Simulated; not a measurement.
# RbGdS₂: which moments are parallel?

RbGdS₂, trigonal, space group R3̄m (No. 166). Collinear spins, LDA+U. Red arrows stand for moments up, blue ones for moments down; the arrows' direction in space is only a way to draw them. Other atoms are drawn small. Thin lines mark a cell that repeats in the calculation.

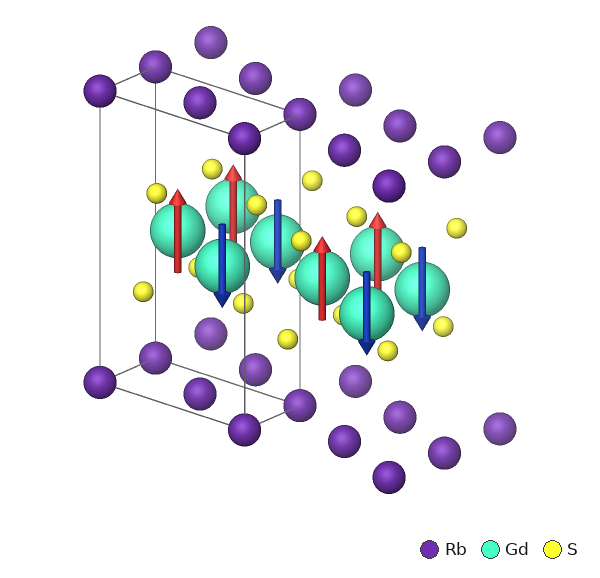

The Gd atoms carry 6.98 μB each, as the program attributes them to the atoms. Counted once each, as many moments point up as down, so the order is antiferromagnetic; the picture shows some atoms more than once. Seen from any one Gd atom, of the 6 Gd at 4.11 Å, 2 are parallel and 4 antiparallel. One run doesn't tell whether another order has a lower energy.

Cost of the run (SCF, LDA+U, spin-polarised, RbGdS2, 8 atoms, k-mesh 10×10×5, cutoff 420 eV): 2.2 min of wall time on 2 threads of Arm Neoverse V1, shared host.
